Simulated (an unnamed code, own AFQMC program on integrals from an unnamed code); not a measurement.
**AlB (singlet): quantum Monte Carlo beside coupled cluster at distance B1–Al2 = 7.181 Å, cc-pVDZ**

Aim: compute AlB (singlet) with auxiliary-field quantum Monte Carlo on the same integrals as coupled cluster, and set the energies side by side.

The runs use the unnamed code, Gaussian basis, and an in-house AFQMC program on its integrals; all values are calculated; cc-pVDZ, frozen cores.

The runs, in order: Full CI; CCSD(T) on RHF; Full CI in the symmetry of the determinant; PBE (unrestricted); Full CI; CCSDT(Q) on RHF; CCSDTQ on RHF; r2SCAN (unrestricted); PBE0 (unrestricted); B3LYP (unrestricted); wB97M-V (unrestricted); B2PLYP (unrestricted); Phaseless AFQMC, CISD trial on RHF; Phaseless AFQMC, first-order trial on RHF; Free-projection AFQMC, single-determinant trial on RHF; UHF; CCSD(T) on UHF; Full CI; Full CI (triplet); CCSDT(Q) on UHF; CCSDTQ on UHF; Phaseless AFQMC, CISD trial on UHF; Phaseless AFQMC, first-order trial on UHF; Free-projection AFQMC, single-determinant trial on UHF.

7 further runs of the same task are left out: 7 that didn't finish. Runs told in other sessions of the task aren't counted.

### Step 1. The geometry

The geometry derives from a PBE0/def2-TZVP stationary point (not a proven minimum). One bond is set to the value named and the two fragments are kept rigid.

2 atoms, charge 0, spin multiplicity 1.

Atoms are counted from 1 here; the program's logs count them from 0.

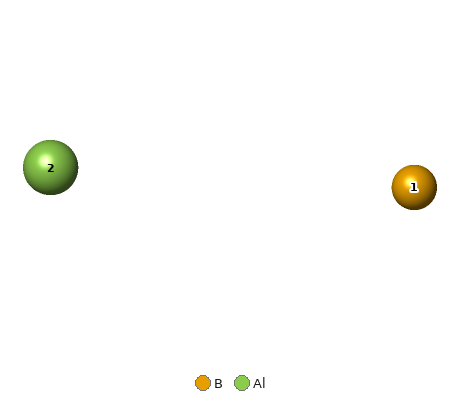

The structure; boron amber, aluminium green; atoms are numbered from 1 in the order of the file.

### Step 2. Full CI

Contents of in.yaml:

```yaml
crystal:
  periodic: [false, false, false]
  atoms:
    - {symbol: B, position_ang: [0.000000, 0.000000, 0.000000]}
    - {symbol: Al, position_ang: [0.000000, 0.000000, 7.181000]}
basis:
  gaussian: {orbitals: cc-pVDZ}
correlation: {method: fci, electrons: outside_noble_gas}
```

Started as:

```sh
dft run in.yaml --threads 1 --pin off --events-out ev --progress --plain --max-ram 24576MiB --backend cuda --devices 0, --max-vram 18GiB
```

The log of the run (excerpt; [...] marks lines left out):

```text
Functional definition: HF
  name "HF"
  cite "Fock, Z. Phys. 61, 126 (1930) doi:10.1007/BF01340294"
  parent pbe
[...]
528 factors; integrals over basis functions are off by at most 5.9e-8 eV
[...]
mean field -7245.47002782 eV, -266.2661123666 hartree, gradient 3.1e-6 eV, S^2 0.000000; 10 other end points of the search recorded, 0 dependent functions left out; unrestricted orbitals would lower it
determinant -7245.47002782 eV, -266.2661123666 hartree, with singles and doubles -7250.85710487 eV, -266.4640837966 hartree
determinant -7245.26822211 eV, -266.2586961433 hartree, with singles and doubles -7250.77681040 eV, -266.4611330292 hartree
determinant -7245.47002782 eV, -266.2661123666 hartree, with singles and doubles -7251.58463206 eV, -266.4908199277 hartree
determinant -7245.26822211 eV, -266.2586961433 hartree, with singles and doubles -7251.57038165 eV, -266.4902962346 hartree
unrestricted determinant -7249.21026592 eV, -266.4035635815 hartree, S^2 1.0219
6 core orbitals not correlated: weight in the atoms' cores, before any rotation towards them, 1.000 or more for the frozen orbitals, at most 0.000 for the correlated occupied ones
reference -7245.47002782 eV, -266.2661123666 hartree; 3, 3 occupied and 23, 23 virtual orbitals, 528 factors
state -7252.14881965 eV, -266.5115534391 hartree
Total energy: -7252.14881965 eV, -266.5115534391 hartree
```

It took 6 s on 1 × NVIDIA H100 80GB HBM3 with 1 thread of AMD EPYC 7R13 (Zen 3), shared host; peak host memory 1.5 GiB.

From the report: 1,689,856 determinants, symmetry B2.

### Step 3. CCSD(T) on RHF

in.yaml, as its differences from that of step 2:

```diff
@@ -7,2 +7,3 @@
   gaussian: {orbitals: cc-pVDZ}
-correlation: {method: fci, electrons: outside_noble_gas}
+magnetization: {spin_polarized: false}
+correlation: {method: ccsd_t, electrons: outside_noble_gas, hamiltonian_folder: ham}
```

The command is unchanged.

The log of the run (excerpt; [...] marks lines left out):

```text
Functional definition: HF
  name "HF"
  cite "Fock, Z. Phys. 61, 126 (1930) doi:10.1007/BF01340294"
  parent pbe
[...]
315 factors; integrals over basis functions are off by at most 1.0e-4 eV
[...]
mean field -7245.47004758 eV, -266.2661130926 hartree, gradient 2.7e-6 eV, S^2 0.000000; 11 other end points of the search recorded, 0 dependent functions left out; unrestricted orbitals would lower it
[...]
reference -7245.47004758 eV, -266.2661130926 hartree; 3, 3 occupied and 23, 23 virtual orbitals, 315 factors
second order -5.08305166 eV of doubles, -0.00000000 eV of singles
cycle   1  -3.50308067 eV  change    -1.3e0 eV  update   1.7e-1
[...]
cycle  20  -6.11457534 eV  change   -4.1e-7 eV  update   1.1e-6
perturbative correction -0.79415100 eV, -0.0291845108 hartree
WARN: these amplitudes may be one of several solutions (largest doubles amplitude 0.88, level shift 7.96 eV)
Total energy: -7252.37877392 eV, -266.5200041027 hartree
```

Run time: 4.9 s. Hardware: 1 × NVIDIA H100 80GB HBM3 with 1 thread of AMD EPYC 7R13 (Zen 3), shared host; peak host memory 1.5 GiB.

From the report: correlation -6.9087 eV; T1 0.064; largest double amplitude 0.88. The report flags that the cluster equations may have other roots.

This run also writes the integrals to the folder ham.

### Step 4. Full CI in the symmetry of the determinant

Contents of in.yaml:

```yaml
crystal:
  periodic: [false, false, false]
  atoms:
    - {symbol: B, position_ang: [0.000000, 0.000000, 0.000000]}
    - {symbol: Al, position_ang: [0.000000, 0.000000, 7.181000]}
basis:
  gaussian: {orbitals: cc-pVDZ, occupation: {up: {"A1": 7, "B1": 1, "B2": 1}, down: {"A1": 7, "B1": 1, "B2": 1}}}
correlation: {method: fci, electrons: outside_noble_gas}
```

Same command.

The log of the run (excerpt; [...] marks lines left out):

```text
Functional definition: HF
  name "HF"
  cite "Fock, Z. Phys. 61, 126 (1930) doi:10.1007/BF01340294"
  parent pbe
[...]
528 factors; integrals over basis functions are off by at most 5.9e-8 eV
[...]
mean field -7245.47002782 eV, -266.2661123666 hartree, gradient 5.2e-6 eV, S^2 0.000000; 0 other end points of the search recorded, 0 dependent functions left out; unrestricted orbitals would lower it
[...]
unrestricted determinant -7249.21026608 eV, -266.4035635874 hartree, S^2 1.0219
6 core orbitals not correlated: weight in the atoms' cores, before any rotation towards them, 1.000 or more for the frozen orbitals, at most 0.000 for the correlated occupied ones
reference -7245.47002782 eV, -266.2661123666 hartree; 3, 3 occupied and 23, 23 virtual orbitals, 528 factors
state -7252.14467090 eV, -266.5114009754 hartree
Total energy: -7252.14467090 eV, -266.5114009754 hartree
```

Run time: 3.9 s. Hardware: 1 × NVIDIA H100 80GB HBM3 with 1 thread of AMD EPYC 7R13 (Zen 3), shared host; peak host memory 1.5 GiB.

From the report: 1,690,944 determinants, symmetry A1.

### Step 5. PBE (unrestricted)

Contents of in.yaml:

```yaml
crystal:
  periodic: [false, false, false]
  atoms:
    - {symbol: B, position_ang: [0.000000, 0.000000, 0.000000]}
    - {symbol: Al, position_ang: [0.000000, 0.000000, 7.181000]}
basis:
  gaussian: {orbitals: cc-pVDZ}
magnetization: {spin_polarized: true, initial_magnetization: 0}
hamiltonian: {xc: {name: PBE}}
output: {orbitals: {seedname: orbitals}}
```

Started as:

```sh
dft run in.yaml --threads 1 --pin off --events-out ev --progress --plain --max-ram 8192MiB --backend cpu
```

The log of the run (excerpt; [...] marks lines left out):

```text
Functional definition: PBE
  name "PBE"
  cite "Perdew, Burke & Ernzerhof, Phys. Rev. Lett. 77, 3865 (1996) doi:10.1103/PhysRevLett.77.3865"
  parent pbe
[...]
315 factors; integrals over basis functions are off by at most 1.0e-4 eV
[...]
mean field -7260.82216081 eV, -266.8302928479 hartree, gradient 2.7e-6 eV, S^2 1.007011; 23 other end points of the search recorded, 0 dependent functions left out
reference -7260.82220187 eV, -266.8302943567 hartree; 9, 9 occupied and 23, 23 virtual orbitals, 315 factors
Total energy: -7260.82220187 eV, -266.8302943567 hartree
```

Run time: 11 s. Hardware: 1 thread of AMD EPYC 7R13 (Zen 3), shared host; peak memory 1.5 GiB.

From the report: ⟨S²⟩ of the determinant 1.007 (pure singlet: 0.00). The determinant of PBE (⟨S²⟩ 1.01) is far from a pure spin state, so its energy mixes those of several spin states; that is harmless only where they are near-degenerate.

### Step 6. Full CI

Contents of in.yaml:

```yaml
hamiltonian:
  integrals:
    folder: ../ham
correlation: {method: fci}
```

Started as:

```sh
dft run in.yaml --threads 1 --pin off --events-out ev --progress --plain --max-ram 24576MiB --backend cuda --devices 0, --max-vram 18GiB
```

The log of the run:

```text
Functional definition: HF
  name "HF"
  cite "Fock, Z. Phys. 61, 126 (1930) doi:10.1007/BF01340294"
  parent pbe
  exchange = exact_x
  correlation = 0
reference -7245.47004758 eV, -266.2661130926 hartree; 3, 3 occupied and 23, 23 virtual orbitals, 315 factors
state -7252.14880691 eV, -266.5115529710 hartree
Total energy: -7252.14880691 eV, -266.5115529710 hartree
```

Wall time 4.7 s (1 × NVIDIA H100 80GB HBM3 with 1 thread of AMD EPYC 7R13 (Zen 3), shared host); peak host memory 1.5 GiB.

From the report: 1,689,856 determinants.

### Step 7. CCSDT(Q) on RHF

Contents of in.yaml:

```yaml
crystal:
  periodic: [false, false, false]
  atoms:
    - {symbol: B, position_ang: [0.000000, 0.000000, 0.000000]}
    - {symbol: Al, position_ang: [0.000000, 0.000000, 7.181000]}
basis:
  gaussian: {orbitals: cc-pVDZ}
magnetization: {spin_polarized: false}
correlation: {method: ccsdt_q, electrons: outside_noble_gas}
```

Launched as before.

The log of the run (excerpt; [...] marks lines left out):

```text
Functional definition: HF
  name "HF"
  cite "Fock, Z. Phys. 61, 126 (1930) doi:10.1007/BF01340294"
  parent pbe
[...]
528 factors; integrals over basis functions are off by at most 5.9e-8 eV
[...]
mean field -7245.47002782 eV, -266.2661123666 hartree, gradient 3.1e-6 eV, S^2 0.000000; 11 other end points of the search recorded, 0 dependent functions left out; unrestricted orbitals would lower it
[...]
reference -7245.47002782 eV, -266.2661123666 hartree; 3, 3 occupied and 23, 23 virtual orbitals, 528 factors
second order -5.08315396 eV of doubles, -0.00000000 eV of singles
cycle   1  -3.50310395 eV  change    -1.3e0 eV  update   1.7e-1
[...]
cycle  29  -6.66279505 eV  change    1.1e-7 eV  update   1.9e-7
perturbative correction -0.01456937 eV, -0.0005354144 hartree
WARN: these amplitudes may be one of several solutions (largest doubles amplitude 0.99, level shift 7.96 eV)
Total energy: -7252.14739224 eV, -266.5115009829 hartree
```

Run time: 7 s. Hardware: 1 × NVIDIA H100 80GB HBM3 with 1 thread of AMD EPYC 7R13 (Zen 3), shared host; peak host memory 1.5 GiB.

From the report: correlation -6.6774 eV; T1 0.070; largest double amplitude 0.99. The report flags that the cluster equations may have other roots.

### Step 8. CCSDTQ on RHF

in.yaml, as its differences from that of step 7:

```diff
@@ -8,2 +8,2 @@
 magnetization: {spin_polarized: false}
-correlation: {method: ccsdt_q, electrons: outside_noble_gas}
+correlation: {method: ccsdtq, electrons: outside_noble_gas}
```

Launched as before.

The log of the run (excerpt; [...] marks lines left out):

```text
Functional definition: HF
  name "HF"
  cite "Fock, Z. Phys. 61, 126 (1930) doi:10.1007/BF01340294"
  parent pbe
[...]
528 factors; integrals over basis functions are off by at most 5.9e-8 eV
[...]
mean field -7245.47002782 eV, -266.2661123666 hartree, gradient 3.1e-6 eV, S^2 0.000000; 11 other end points of the search recorded, 0 dependent functions left out; unrestricted orbitals would lower it
[...]
reference -7245.47002782 eV, -266.2661123666 hartree; 3, 3 occupied and 23, 23 virtual orbitals, 528 factors
second order -5.08315396 eV of doubles, -0.00000000 eV of singles
cycle   1  -3.50310348 eV  change    -1.3e0 eV  update   1.7e-1
[...]
cycle  45  -6.67205296 eV  change   -2.0e-7 eV  update   1.4e-7
WARN: these amplitudes may be one of several solutions (largest doubles amplitude 0.99, level shift 7.96 eV)
Total energy: -7252.14208078 eV, -266.5113057903 hartree
```

It took 8 s on 1 × NVIDIA H100 80GB HBM3 with 1 thread of AMD EPYC 7R13 (Zen 3), shared host; peak host memory 1.5 GiB.

From the report: correlation -6.6721 eV; T1 0.070; largest double amplitude 0.99. The report flags that the cluster equations may have other roots.

### Step 9. r2SCAN (unrestricted)

in.yaml, as its differences from that of step 8:

```diff
@@ -7,3 +7,3 @@
   gaussian: {orbitals: cc-pVDZ}
-magnetization: {spin_polarized: false}
-correlation: {method: ccsdtq, electrons: outside_noble_gas}
+magnetization: {spin_polarized: true, initial_magnetization: 0}
+hamiltonian: {xc: {name: r2SCAN}}
```

Started as:

```sh
dft run in.yaml --threads 1 --pin off --events-out ev --progress --plain --max-ram 8192MiB --backend cpu
```

The log of the run (excerpt; [...] marks lines left out):

```text
Functional definition: r2SCAN
  name "r2SCAN"
  cite "Furness, Kaplan, Ning, Perdew & Sun, J. Phys. Chem. Lett. 11, 8208 (2020) doi:10.1021/acs.jpclett.0c02405"
  cite "Furness, Kaplan, Ning, Perdew & Sun, J. Phys. Chem. Lett. 11, 9248 (2020) doi:10.1021/acs.jpclett.0c03077"
  parent r2scan
[...]
315 factors; integrals over basis functions are off by at most 1.0e-4 eV
[...]
mean field -7264.39444797 eV, -266.9615719795 hartree, gradient 2.8e-6 eV, S^2 1.015232; 18 other end points of the search recorded, 0 dependent functions left out
reference -7264.39446461 eV, -266.9615725911 hartree; 9, 9 occupied and 23, 23 virtual orbitals, 315 factors
Total energy: -7264.39446461 eV, -266.9615725911 hartree
```

Wall time 32 s (1 thread of AMD EPYC 7R13 (Zen 3), shared host); peak memory 1.5 GiB.

From the report: ⟨S²⟩ of the determinant 1.015 (pure singlet: 0.00). The determinant of r2SCAN (⟨S²⟩ 1.02) is far from a pure spin state, so its energy mixes those of several spin states; that is harmless only where they are near-degenerate.

### Step 10. PBE0 (unrestricted)

in.yaml, as its differences from that of step 9:

```diff
@@ -8,2 +8,3 @@
 magnetization: {spin_polarized: true, initial_magnetization: 0}
-hamiltonian: {xc: {name: r2SCAN}}
+hamiltonian: {xc: {name: PBE0}}
+output: {orbitals: {seedname: orbitals}}
```

Same command.

The log of the run (excerpt; [...] marks lines left out):

```text
Functional definition: PBE0
  name "PBE0"
  cite "Adamo & Barone, J. Chem. Phys. 110, 6158 (1999) doi:10.1063/1.478522"
  cite "Perdew, Burke & Ernzerhof, Phys. Rev. Lett. 77, 3865 (1996) doi:10.1103/PhysRevLett.77.3865"
  parent pbe
[...]
315 factors; integrals over basis functions are off by at most 1.0e-4 eV
[...]
mean field -7261.69179935 eV, -266.8622514748 hartree, gradient 2.6e-6 eV, S^2 1.009037; 17 other end points of the search recorded, 0 dependent functions left out
reference -7261.69183047 eV, -266.8622526182 hartree; 9, 9 occupied and 23, 23 virtual orbitals, 315 factors
Total energy: -7261.69183047 eV, -266.8622526182 hartree
```

It took 10 s on 1 thread of AMD EPYC 7R13 (Zen 3), shared host; peak memory 1.5 GiB.

From the report: ⟨S²⟩ of the determinant 1.009 (pure singlet: 0.00). The determinant of PBE0 (⟨S²⟩ 1.01) is far from a pure spin state, so its energy mixes those of several spin states; that is harmless only where they are near-degenerate.

### Step 11. B3LYP (unrestricted)

in.yaml, as its differences from that of step 10:

```diff
@@ -8,3 +8,2 @@
 magnetization: {spin_polarized: true, initial_magnetization: 0}
-hamiltonian: {xc: {name: PBE0}}
-output: {orbitals: {seedname: orbitals}}
+hamiltonian: {xc: {name: B3LYP}}
```

Same command.

The log of the run (excerpt; [...] marks lines left out):

```text
Functional definition: B3LYP
  name "B3LYP"
  cite "Stephens, Devlin, Chabalowski & Frisch, J. Phys. Chem. 98, 11623 (1994) doi:10.1021/j100096a001"
  cite "Becke, Phys. Rev. A 38, 3098 (1988) doi:10.1103/PhysRevA.38.3098"
  cite "Lee, Yang & Parr, Phys. Rev. B 37, 785 (1988) doi:10.1103/PhysRevB.37.785"
  cite "Vosko, Wilk & Nusair, Can. J. Phys. 58, 1200 (1980) doi:10.1139/p80-159"
[...]
315 factors; integrals over basis functions are off by at most 1.0e-4 eV
[...]
mean field -7266.63265758 eV, -267.0438246655 hartree, gradient 7.7e-6 eV, S^2 1.006673; 22 other end points of the search recorded, 0 dependent functions left out
reference -7266.63290620 eV, -267.0438338021 hartree; 9, 9 occupied and 23, 23 virtual orbitals, 315 factors
Total energy: -7266.63290620 eV, -267.0438338021 hartree
```

Run time: 13 s. Hardware: 1 thread of AMD EPYC 7R13 (Zen 3), shared host; peak memory 1.5 GiB.

From the report: ⟨S²⟩ of the determinant 1.007 (pure singlet: 0.00). The determinant of B3LYP (⟨S²⟩ 1.01) is far from a pure spin state, so its energy mixes those of several spin states; that is harmless only where they are near-degenerate.

### Step 12. wB97M-V (unrestricted)

in.yaml, as its differences from that of step 11:

```diff
@@ -8,2 +8,3 @@
 magnetization: {spin_polarized: true, initial_magnetization: 0}
-hamiltonian: {xc: {name: B3LYP}}
+hamiltonian: {xc: {name: wB97M-V}}
+output: {orbitals: {seedname: orbitals}}
```

Same command.

The log of the run (excerpt; [...] marks lines left out):

```text
Functional definition: wB97M-V
  name "wB97M-V"
  cite "Mardirossian & Head-Gordon, J. Chem. Phys. 144, 214110 (2016) doi:10.1063/1.4952647"
  cite "Becke, J. Chem. Phys. 107, 8554 (1997) doi:10.1063/1.475007"
  cite "Vydrov & Van Voorhis, J. Chem. Phys. 133, 244103 (2010) doi:10.1063/1.3521275"
  # Of w^i u^j: cxij and so on, Table III.
[...]
  gx(w, u) = 1 - cx + cx01*u + cx10*w
[...]
315 factors; integrals over basis functions are off by at most 1.0e-4 eV
112 factors; integrals over basis functions are off by at most 2.2e-5 eV
[...]
mean field -7265.23532141 eV, -266.9924735085 hartree, gradient 2.8e-6 eV, S^2 1.001125; 10 other end points of the search recorded, 0 dependent functions left out
reference -7265.23536362 eV, -266.9924750596 hartree; 9, 9 occupied and 23, 23 virtual orbitals, 315 factors
Total energy: -7265.23536362 eV, -266.9924750596 hartree
```

Run time: 31 s. Hardware: 1 thread of AMD EPYC 7R13 (Zen 3), shared host; peak memory 1.5 GiB.

From the report: ⟨S²⟩ of the determinant 1.001 (pure singlet: 0.00). The determinant of wB97M-V (⟨S²⟩ 1.00) is far from a pure spin state, so its energy mixes those of several spin states; that is harmless only where they are near-degenerate.

### Step 13. B2PLYP (unrestricted)

in.yaml, as its differences from that of step 12:

```diff
@@ -8,3 +8,3 @@
 magnetization: {spin_polarized: true, initial_magnetization: 0}
-hamiltonian: {xc: {name: wB97M-V}}
-output: {orbitals: {seedname: orbitals}}
+hamiltonian: {xc: {name: B2PLYP}}
+correlation: {electrons: outside_noble_gas}
```

Launched as before.

The log of the run (excerpt; [...] marks lines left out):

```text
Functional definition: B2PLYP
  name "B2PLYP"
  cite "Grimme, J. Chem. Phys. 124, 034108 (2006) doi:10.1063/1.2148954"
  cite "Becke, Phys. Rev. A 38, 3098 (1988) doi:10.1103/PhysRevA.38.3098"
  cite "Lee, Yang & Parr, Phys. Rev. B 37, 785 (1988) doi:10.1103/PhysRevB.37.785"
[...]
315 factors; integrals over basis functions are off by at most 1.0e-4 eV
[...]
mean field -7261.38299679 eV, -266.8509031897 hartree, gradient 7.0e-10 eV, S^2 1.011231; 11 other end points of the search recorded, 0 dependent functions left out
6 core orbitals not correlated: weight in the atoms' cores, before any rotation towards them, 1.000 or more for the frozen orbitals, at most 0.000 for the correlated occupied ones
reference -7261.38315459 eV, -266.8509089887 hartree; 3, 3 occupied and 23, 23 virtual orbitals, 315 factors
second order -2.43708754 eV of doubles, -0.00000000 eV of singles
Total energy: -7262.04116822 eV, -266.8750905439 hartree
```

It took 10 s on 1 thread of AMD EPYC 7R13 (Zen 3), shared host; peak memory 1.5 GiB.

From the report: ⟨S²⟩ of the determinant 1.011 (pure singlet: 0.00). The determinant of B2PLYP (⟨S²⟩ 1.01) is far from a pure spin state, so its energy mixes those of several spin states; that is harmless only where they are near-degenerate.

(Part 1 of 3 ends here.)
